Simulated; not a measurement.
**Geometry relaxation, with input and output: Mn2BiSb2 (part 1 of 3)**

Mn2BiSb2 (5 atoms in the cell), computed with DFT PBE, scalar-relativistic, plane waves, PAW, spin-polarised.

The structure derives from an entry of the Crystallography Open Database. It belongs to a series of runs on one base structure; here: Yb -> Bi on all its sites, cell and atoms relaxed. Figures and captions count atoms from 1; the log counts them from 0 in places.

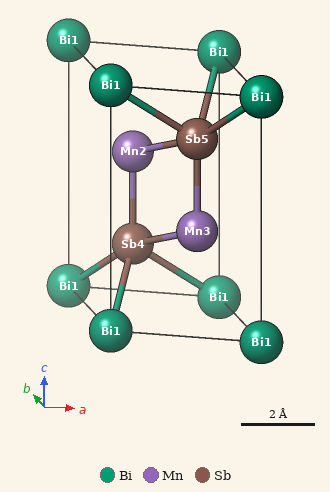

Figure 1. The structure as given in the input (ball-and-stick view of the cell of the calculation, seen slightly off an axis; atoms are numbered from 1 in the order of the input). An atom can appear more than once, as a periodic image. Near neighbours in the periodic cell (some may lie outside the picture): Bi has 6 Sb at 3.05 Å; Mn has 4 Sb at 2.64 to 2.67 Å; Sb has 3 Bi at 3.05 Å and 4 Mn at 2.64 to 2.67 Å.

The input:
```yaml
crystal:
  lattice:
    - [4.2999396961, 0.0, 0.0]
    - [-2.149969848, 3.7238570115, 0.0]
    - [0.0, 0.0, 7.1172969044]
  atoms:
    - { symbol: Bi, position: [0.0, 0.0, 0.0] }
    - { symbol: Mn, position: [0.3333333333, 0.6666666667, 0.624004844], spin: 3.67 }
    - { symbol: Mn, position: [0.6666666667, 0.3333333333, 0.375995156], spin: 3.67 }
    - { symbol: Sb, position: [0.3333333333, 0.6666666667, 0.2481917452] }
    - { symbol: Sb, position: [0.6666666667, 0.3333333333, 0.7518082548] }
basis:
  ecutwfc: 420
kpoints:
  mp_grid: { grid: [6, 6, 4] }
hamiltonian:
  xc: pbe
scf:
  occupations: { method: gaussian, width: 0.1 }
output:
  forces: true
  stress: true
  eigenvalues: true
  populations: true
magnetization:
  spin_polarized: true
relax:
  adjacent_minimum: "off"
  f_tol: 0.05
  max_steps: 50
  cell: { stress_tol: 0.5 }
```

Launch command:
```bash
dft run input.yaml --threads 8 --pin off --max-ram 14336MiB --backend cpu --events-out ev --progress --plain --runs-dir out
```

The program's output:
```
Engine: dft, x86_64-unknown-linux-gnu
Pseudopotentials: kind: paw
Pseudopotential: Bi, paw, valence charge 15, recommended cutoff 420 eV (normal), Bi.paw
Pseudopotential: Mn, paw, valence charge 15, recommended cutoff 420 eV (normal), Mn.paw
Pseudopotential: Sb, paw, valence charge 15, recommended cutoff 420 eV (normal), Sb.paw
Functional definition: PBE
  parameter kappa = 0.804
  parameter beta = 0.06672455060314922
  exchange = pbe_x(kappa = kappa, mu = beta*pi^2/3)
  correlation = pbe_c(beta = beta)
Crystal: 5 atoms, lattice volume = 113.965 Å³
Basis set: ecut = 420 eV, 2237 PW (Γ), exchange–correlation on 60×60×96 points (8 copies of the dense FFT grid, shifted against one another)
Bands: 50, of which v1, the nominal top of the filled ones, is band 38 counted from 1 (37 counted from 0)
Symmetry: 12 space group operations
Space group: P-3m1 (ITA 164), of the structure as read, at distance tolerance 4.8e-5 Å
Magnetic group: BNS 164.85 (UNI 1315), of the structure as read, at distance tolerance 4.8e-5 Å
k-points: 24 of 144
Non-local potential: Bi, projectors of the file, l = 0: 2, l = 1: 2, l = 2: 2, l = 3: 2
Non-local potential: Mn, projectors of the file, l = 0: 3, l = 1: 2, l = 2: 3, l = 3: 1
Non-local potential: Sb, projectors of the file, l = 0: 2, l = 1: 2, l = 2: 2, l = 3: 2
PAW form: soft (Blöchl's): semilocal exchange-correlation on the pseudo side does not see the compensation charge
PAW one-centre angular grid: Bi, 590 points (default); XC on 64 Gauss nodes
PAW one-centre angular grid: Mn, 590 points (default); XC on 64 Gauss nodes
PAW one-centre angular grid: Sb, 590 points (default); XC on 64 Gauss nodes
Initial density: superposition of atomic densities (chi_scale 0.1, normalization cell)
Starting moments: Σ|m| = 7.34 μB on 2 of 5 sites
Initial wavefunctions: pseudopotential atomic-orbital guess
Functional: x = pbe(κ = 0.804, μ = 0.2195149727645171), c = pbe(β = 0.06672455060314922)
SCF iter   1: F=—  HF=-33159.555928 eV  |F-HF|=—  |Δ(HF+E_count)|=         —  Δρ=1.95e-2 (↑1.95e-2 ↓1.63e-2)  dr2=3.99e0  dr2_m=6.74e-2  M=7.221 μB ∫|m|=7.493 μB  β_m=0.30  ethr=3.10e-3  ⟨swp⟩=8.0  Hψ=9601  notcnv=0  defer=2
Mixer restart at iter 1: flushing history
preconditioner: auto → Kerker (q_TF=auto, 2.545 Å⁻¹)  [metal: Δε(μ)=0.029 eV  Ē_g=7.598 eV  σ=0.100 eV  W_gap=0.16  n_scr=34 (ndim 8)  ℏωp=18.7 eV  f_vac=0.001  D(μ)=4.81/eV (n_scr^D=36)]
spin=Collinear: Kerker preconditioning applied to the charge; magnetization (m = ρ↑ − ρ↓) channel mixes plain (no charge-response kernel on spin).
SCF iter   2: F=—  HF=-33160.368267 eV  |F-HF|=—  |Δ(HF+E_count)|=   8.12e-1  Δρ=1.41e-2 (↑1.29e-2 ↓1.41e-2)  dr2=3.01e0  dr2_m=2.50e-2  M=7.168 μB ∫|m|=7.471 μB  β_m=0.65  ethr=3.10e-3  ⟨swp⟩=2.0  Hψ=3136  notcnv=0  defer=221
SCF iter   3: F=—  HF=-33161.018695 eV  |F-HF|=—  |Δ(HF+E_count)|=   6.50e-1  Δρ=6.36e-3 (↑3.20e-3 ↓6.36e-3)  dr2=4.31e-1  dr2_m=7.43e-3  M=7.004 μB ∫|m|=7.416 μB  β_m=0.75  ethr=3.10e-3  ⟨swp⟩=2.9  Hψ=3447  notcnv=0  defer=222
SCF iter   4: F=—  HF=-33160.843471 eV  |F-HF|=—  |Δ(HF+E_count)|=   1.75e-1  Δρ=1.27e-2 (↑1.27e-2 ↓8.00e-3)  dr2=4.27e-1  dr2_m=7.65e-3  M=6.984 μB ∫|m|=7.397 μB  β_m=0.62  ethr=5.75e-4  ⟨swp⟩=3.2  Hψ=3726  notcnv=0  defer=212
SCF iter   5: F=—  HF=-33160.966100 eV  |F-HF|=—  |Δ(HF+E_count)|=   1.23e-1  Δρ=4.16e-3 (↑4.16e-3 ↓4.01e-3)  dr2=6.76e-2  dr2_m=2.58e-4  M=7.021 μB ∫|m|=7.424 μB  β_m=0.81  ethr=5.69e-4  ⟨swp⟩=2.1  Hψ=3125  notcnv=0  defer=212
SCF iter   6: F=—  HF=-33160.993459 eV  |F-HF|=—  |Δ(HF+E_count)|=         —  Δρ=1.80e-3 (↑4.39e-4 ↓1.80e-3)  dr2=5.38e-3  dr2_m=7.49e-4  M=7.065 μB ∫|m|=7.471 μB  β_m=0.81  ethr=9.02e-5  ⟨swp⟩=2.0  Hψ=3454  notcnv=0  defer=210
Mixer restart at iter 6: flushing history
SCF iter   7: F=—  HF=-33160.996248 eV  |F-HF|=—  |Δ(HF+E_count)|=   2.79e-3  Δρ=1.49e-3 (↑1.49e-3 ↓5.92e-4)  dr2=9.46e-4  dr2_m=9.12e-4  M=7.081 μB ∫|m|=7.488 μB  β_m=0.86  ethr=7.18e-6  ⟨swp⟩=2.0  Hψ=4443  notcnv=0  defer=210
SCF iter   8: F=—  HF=-33160.995881 eV  |F-HF|=—  |Δ(HF+E_count)|=   3.67e-4  Δρ=6.97e-4 (↑6.97e-4 ↓5.48e-4)  dr2=1.87e-3  dr2_m=1.57e-5  M=7.077 μB ∫|m|=7.484 μB  β_m=0.75  ethr=1.26e-6  ⟨swp⟩=2.0  Hψ=4486  notcnv=0  defer=210
SCF iter   9: F=—  HF=-33160.995554 eV  |F-HF|=—  |Δ(HF+E_count)|=   3.27e-4  Δρ=1.72e-4 (↑7.41e-5 ↓1.72e-4)  dr2=4.55e-5  dr2_m=4.11e-6  M=7.080 μB ∫|m|=7.488 μB  β_m=0.88  ethr=1.26e-6  ⟨swp⟩=2.0  Hψ=4115  notcnv=0  defer=210
SCF iter  10: F=—  HF=-33160.995596 eV  |F-HF|=—  |Δ(HF+E_count)|=   4.13e-5  Δρ=4.65e-5 (↑3.13e-5 ↓4.65e-5)  dr2=9.50e-6  dr2_m=1.22e-7  M=7.078 μB ∫|m|=7.486 μB  β_m=0.94  ethr=6.07e-8  ⟨swp⟩=2.0  Hψ=3304  notcnv=0  defer=210
SCF iter  11: F=—  HF=-33160.995598 eV  |F-HF|=—  |Δ(HF+E_count)|=   1.98e-6  Δρ=1.32e-5 (↑1.32e-5 ↓1.31e-5)  dr2=1.78e-6  dr2_m=6.98e-9  M=7.078 μB ∫|m|=7.485 μB  β_m=0.97  ethr=1.27e-8  ⟨swp⟩=2.7  Hψ=3799  notcnv=0  defer=210
SCF iter  12: F=—  HF=-33160.995598 eV  |F-HF|=—  |Δ(HF+E_count)|=   7.75e-9  Δρ=8.24e-6 (↑3.53e-6 ↓8.24e-6)  dr2=3.34e-7  dr2_m=8.40e-9  M=7.078 μB ∫|m|=7.485 μB  β_m=0.98  ethr=2.38e-9  ⟨swp⟩=2.0  Hψ=3305  notcnv=0  defer=210
SCF iter  13: F=—  HF=-33160.995598 eV  |F-HF|=—  |Δ(HF+E_count)|=   5.45e-8  Δρ=4.45e-6 (↑4.45e-6 ↓3.59e-6)  dr2=1.02e-7  dr2_m=6.69e-10  M=7.078 μB ∫|m|=7.485 μB  β_m=0.99  ethr=4.45e-10  ⟨swp⟩=1.3  Hψ=2460  notcnv=0  defer=210
SCF iter  14: F=—  HF=-33160.995598 eV  |F-HF|=—  |Δ(HF+E_count)|=   1.56e-9  Δρ=6.69e-7 (↑6.69e-7 ↓6.05e-7)  dr2=2.44e-9  dr2_m=2.04e-11  M=7.078 μB ∫|m|=7.485 μB  β_m=1.00  ethr=1.36e-10  ⟨swp⟩=2.0  Hψ=2811  notcnv=0  defer=210
SCF iter  15: F=-33160.995598 eV  HF=-33160.995598 eV  |F-HF|=1.16e-9  |Δ(HF+E_count)|=  4.44e-10  Δρ=6.00e-7 (↑6.00e-7 ↓4.54e-7)  dr2=1.62e-9  dr2_m=1.54e-11  M=7.078 μB ∫|m|=7.485 μB  ethr=3.25e-12  ⟨swp⟩=8.2  Hψ=8922  notcnv=0
SCF 1 converged in 15 iterations: F = -33160.995598 eV  dr2 = 1.62e-9
  greatest PAW one-centre occupation: 1.002 electrons in one spin orbital (limit 2), on the Mn atom at site 2 (counted from 0), in its partial waves of l = 1
relax step   1: F+E_penalty+E_count = -33160.99559768 eV  Δ(F+E_penalty+E_count) = +0.000e0 eV  max|allowed force component| = 8.254e-1 eV/Å  Δτ_max = 0.0000 Å  P = +8.179 GPa  Ω = 113.965 Å³  (15 SCF iters, dr2 threshold 1.00e-7 eV, accepted)
Crystal: 5 atoms, lattice volume = 126.640 Å³
Basis set: ecut = 420 eV, 2515 PW (Γ), exchange–correlation on 60×60×96 points (8 copies of the dense FFT grid, shifted against one another)
Initial density: handed on by an earlier stage of this run
Starting moments: Σ|m| = 7.34 μB on 2 of 5 sites; this step starts from the density that it was given
Initial wavefunctions: those handed on with the density
iter 1 solved again at ethr=2.50e-4 eV; its pass at ethr=3.10e-3 eV (dr2=1.88e-1 eV) is discarded
SCF iter   1: F=—  HF=-33161.390469 eV  |F-HF|=—  |Δ(HF+E_count)|=         —  Δρ=1.12e-2 (↑6.64e-3 ↓1.12e-2)  dr2=1.92e-1  dr2_m=7.43e-2  M=7.403 μB ∫|m|=7.848 μB  β_m=0.30  ethr=2.50e-4  ⟨swp⟩=2.0  Hψ=13928  notcnv=0
preconditioner: auto → Kerker (q_TF=auto, 2.500 Å⁻¹)  [metal: Δε(μ)=0.011 eV  Ē_g=7.292 eV  σ=0.100 eV  W_gap=0.06  n_scr=34 (ndim 8)  ℏωp=17.8 eV  f_vac=0.018  D(μ)=5.75/eV (n_scr^D=42)]
spin=Collinear: Kerker preconditioning applied to the charge; magnetization (m = ρ↑ − ρ↓) channel mixes plain (no charge-response kernel on spin).
SCF iter   2: F=—  HF=-33161.418994 eV  |F-HF|=—  |Δ(HF+E_count)|=   2.85e-2  Δρ=8.18e-3 (↑6.07e-3 ↓8.18e-3)  dr2=1.15e-1  dr2_m=4.80e-2  M=7.443 μB ∫|m|=7.877 μB  β_m=0.65  ethr=2.50e-4  ⟨swp⟩=2.0  Hψ=2819  notcnv=0
SCF iter   3: F=—  HF=-33161.443570 eV  |F-HF|=—  |Δ(HF+E_count)|=   2.46e-2  Δρ=3.70e-3 (↑3.70e-3 ↓1.36e-3)  dr2=4.56e-2  dr2_m=2.01e-3  M=7.487 μB ∫|m|=7.905 μB  β_m=0.54  ethr=1.54e-4  ⟨swp⟩=2.4  Hψ=4144  notcnv=0
SCF iter   4: F=—  HF=-33161.432536 eV  |F-HF|=—  |Δ(HF+E_count)|=   1.10e-2  Δρ=1.16e-3 (↑6.96e-4 ↓1.16e-3)  dr2=4.56e-3  dr2_m=6.86e-4  M=7.508 μB ∫|m|=7.920 μB  β_m=0.77  ethr=6.08e-5  ⟨swp⟩=2.0  Hψ=3365  notcnv=0  defer=10
SCF iter   5: F=—  HF=-33161.434902 eV  |F-HF|=—  |Δ(HF+E_count)|=   2.37e-3  Δρ=7.31e-4 (↑2.44e-4 ↓7.31e-4)  dr2=9.39e-4  dr2_m=1.50e-4  M=7.468 μB ∫|m|=7.888 μB  β_m=0.89  ethr=6.09e-6  ⟨swp⟩=2.1  Hψ=3440  notcnv=0  defer=4
SCF iter   6: F=—  HF=-33161.435119 eV  |F-HF|=—  |Δ(HF+E_count)|=   2.17e-4  Δρ=4.15e-4 (↑4.15e-4 ↓2.11e-4)  dr2=4.69e-4  dr2_m=1.77e-5  M=7.449 μB ∫|m|=7.872 μB  β_m=0.94  ethr=1.25e-6  ⟨swp⟩=2.0  Hψ=4176  notcnv=0
SCF iter   7: F=—  HF=-33161.435126 eV  |F-HF|=—  |Δ(HF+E_count)|=   7.56e-6  Δρ=1.38e-4 (↑1.21e-4 ↓1.38e-4)  dr2=1.21e-4  dr2_m=6.04e-7  M=7.452 μB ∫|m|=7.874 μB  β_m=0.97  ethr=6.25e-7  ⟨swp⟩=1.9  Hψ=2617  notcnv=0
SCF iter   8: F=—  HF=-33161.435125 eV  |F-HF|=—  |Δ(HF+E_count)|=   9.76e-7  Δρ=3.53e-5 (↑1.99e-5 ↓3.53e-5)  dr2=6.97e-6  dr2_m=3.93e-7  M=7.454 μB ∫|m|=7.875 μB  β_m=0.99  ethr=1.62e-7  ⟨swp⟩=1.9  Hψ=2700  notcnv=0
SCF iter   9: F=—  HF=-33161.435126 eV  |F-HF|=—  |Δ(HF+E_count)|=   6.91e-7  Δρ=9.42e-6 (↑7.91e-6 ↓9.42e-6)  dr2=8.76e-7  dr2_m=2.62e-8  M=7.454 μB ∫|m|=7.876 μB  β_m=0.99  ethr=9.30e-9  ⟨swp⟩=2.0  Hψ=3513  notcnv=0
SCF iter  10: F=-33161.435126 eV  HF=-33161.435126 eV  |F-HF|=1.61e-7  |Δ(HF+E_count)|=   1.18e-7  Δρ=6.68e-6 (↑6.68e-6 ↓4.04e-6)  dr2=2.56e-7  dr2_m=5.22e-9  M=7.454 μB ∫|m|=7.876 μB  ethr=6.67e-10  ⟨swp⟩=5.9  Hψ=10321  notcnv=0
SCF 2 converged in 10 iterations: F = -33161.435126 eV  dr2 = 2.56e-7
relax step   2: F+E_penalty+E_count = -33161.43512597 eV  Δ(F+E_penalty+E_count) = -4.395e-1 eV  max|allowed force component| = 5.407e-1 eV/Å  Δτ_max = 0.1308 Å  P = +1.442 GPa  Ω = 126.640 Å³  energy of the carried Pulay correction = -3.554e-3 eV  (10 SCF iters, dr2 threshold 5.00e-7 eV, accepted)
Crystal: 5 atoms, lattice volume = 128.395 Å³
Basis set: ecut = 420 eV, 2527 PW (Γ), exchange–correlation on 60×60×96 points (8 copies of the dense FFT grid, shifted against one another)
iter 1 solved again at ethr=3.23e-5 eV; its pass at ethr=3.10e-3 eV (dr2=2.42e-2 eV) is discarded
```

Time and hardware: the PBE cell relaxation behind this (5 atoms in its input) took 14 s of wall time on 8 threads of Intel Xeon Platinum 8488C (Sapphire Rapids), with a peak memory of 0.87 GiB. The host was shared with other jobs. The program was a development build.
